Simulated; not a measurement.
Consider CoSi2.

Input file:

```
crystal:
  lattice:
    - [5.365, 2.6825, 2.6825]
    - [2.6825, 5.365, 2.6825]
    - [2.6825, 2.6825, 5.365]
  atoms:
    - { symbol: Co, position: [0.0, 0.0, 0.0] }
    - { symbol: Co, position: [0.5, 0.5, 0.5] }
    - { symbol: Si, position: [0.125, 0.125, 0.125] }
    - { symbol: Si, position: [0.625, 0.625, 0.625] }
    - { symbol: Si, position: [0.375, 0.375, 0.375] }
    - { symbol: Si, position: [0.875, 0.875, 0.875] }
hamiltonian:
  xc: pbe0
  pseudopotentials: { kind: paw }
basis:
  ecutwfc: 420
kpoints:
  mp_grid: { grid: [3, 3, 3] }
scf:
  occupations: { method: fermi_dirac, width: 0.1 }
  lower_state_search: "off"
output:
  forces: true
  stress: true
  write_density: true
  write_potential: true
  elf: true
  volumetric_format: npy
```

Launched as:

```sh
dft run input.yaml --threads 4 --pin off --max-ram 10240MiB --backend cpu --events-out ev --progress --plain --runs-dir out
```

Space group Fm-3m; computed pressure about −7 GPa in this cell; computed without spin polarisation.

Theory: DFT, PBE0, PAW, plane waves, scalar-relativistic.

**What can the converged valence pseudo-density and electron localisation function tell about the bonding?**

Co–Si (2.32 Å): the density is about 0.49 e/Å³ at the midpoint; the ELF peaks at about 0.75 in the valence shell of Si, 0.9 Å from its nucleus, and is about 0.50 at the midpoint.

**Does the calculation make it a metal, or give it a gap?**

It is metallic or semimetallic at this level of theory: no gap opens.

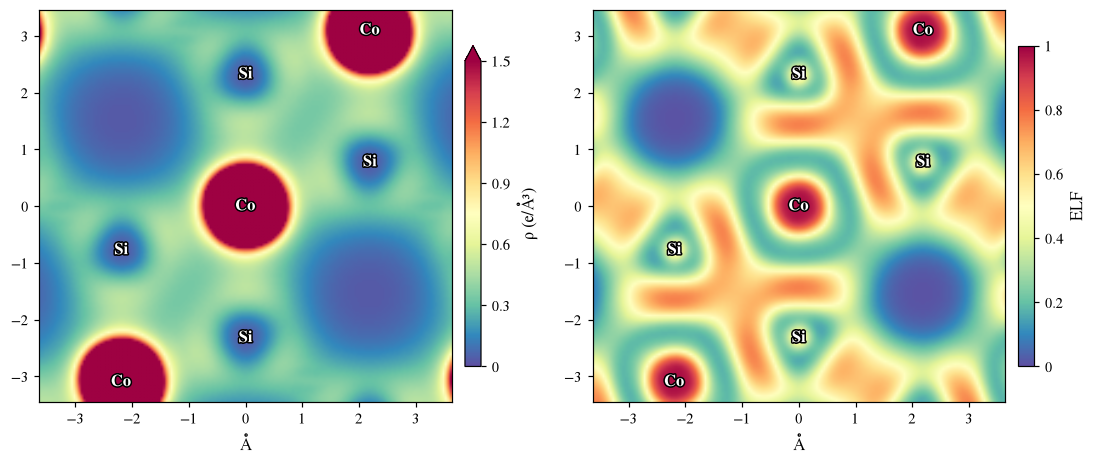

Computed valence pseudo-density and electron localisation function on the (011̄) plane of the calculation cell, in this order. 

In a PAW calculation such maps are meaningful between the atoms, not at the nuclei.

Cost: the run behind this (6 atoms in its input) took 8.5 s of wall time on 4 threads of Arm Neoverse V2, with a peak memory of 0.74 GiB. The host was shared with other jobs. The program was a development build.
